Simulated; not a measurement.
# GaN: vibrational heat capacity

GaN in the cubic space group Fm3̄m; a = 4.181 Å. The phonons behind the curve were computed with LDA from force constants that density-functional perturbation theory gave on 4 × 4 × 4 wavevectors (a plane-wave cutoff of 420 eV and 12 × 12 × 12 k-points), at the computed lattice constants.

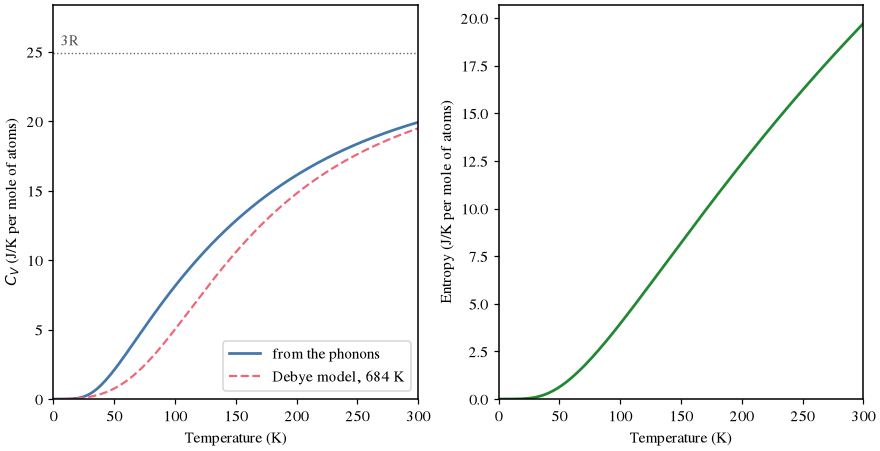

At 300 K the heat capacity is 19.9 J/K per mole of atoms, 80 % of the classical 3R = 24.9. It passes half of the classical value at 145 K. The highest phonon frequency is 660 cm⁻¹, which corresponds to 949 K: far below that temperature the stiffest modes are hardly excited. The dashed line is a Debye model with 684 K, taken from the second moment of the spectrum. It departs most near 98 K, where it is 3.1 J/K lower than the sum over the computed modes. The vibrational entropy at 300 K is 19.7 J/K per mole of atoms. All of this is harmonic, at constant volume.

This is not the usual form of GaN, which has the space group P6₃mc.

Cost of the run (DFPT phonons, LDA, GaN, 2 atoms, k-mesh 12×12×12, cutoff 420 eV, q-mesh 4×4×4): 91 s of wall time on 4 threads of Arm Neoverse V1, shared host.
